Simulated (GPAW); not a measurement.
# Momentum dependence of losses in NaI

NaI (space group Fm3̄m, No. 225); a = 6.473 Å. GPAW computed the loss function with LDA in the random-phase approximation, with local fields, on 16 × 16 × 16 k-points and with Lorentzian lines of 0.20 eV full width. Each curve belongs to one momentum that the fast electron hands over, and is widened by a Gaussian of 0.8 eV, much as a spectrometer would do.

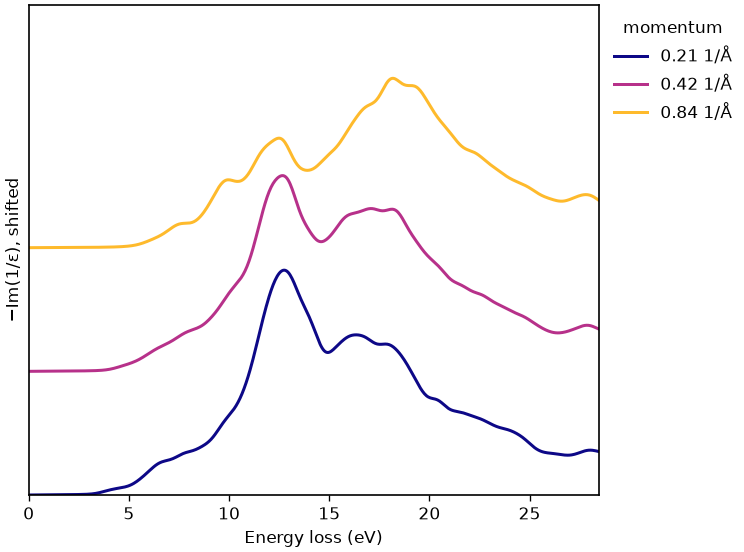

| momentum (1/Å) | highest point (eV) | its height |
| --- | --- | --- |
| 0.21 | 12.8 | 1.42 |
| 0.42 | 12.7 | 1.24 |
| 0.84 | 18.2 | 1.07 |

The highest point moves up with momentum, from 12.8 to 18.2 eV. Such a step can come from weight that passes from one maximum to another, rather than from one excitation that shifts. The momentum points along a body diagonal of the cube.

LDA's too small a gap and the missing excitons shift and reshape the losses near the onset.

Measured cost of this study's runs, whether or not they are used above (GPAW, LDA, NaI, 2 atoms, cutoff 450 eV), all on 1 thread of Arm Neoverse V1, shared host:

| run | k-mesh | local-field cutoff | wall time |
| --- | --- | --- | --- |
| SCF | 6×6×6 | – | 5.5 s |
| states at fixed density | 16×16×16 | – | 4.4 min |
| loss spectrum | 16×16×16 | 50 eV | 2.7 min |

Each time is that of one step. Some steps read the files of earlier runs, which need not all be listed here.
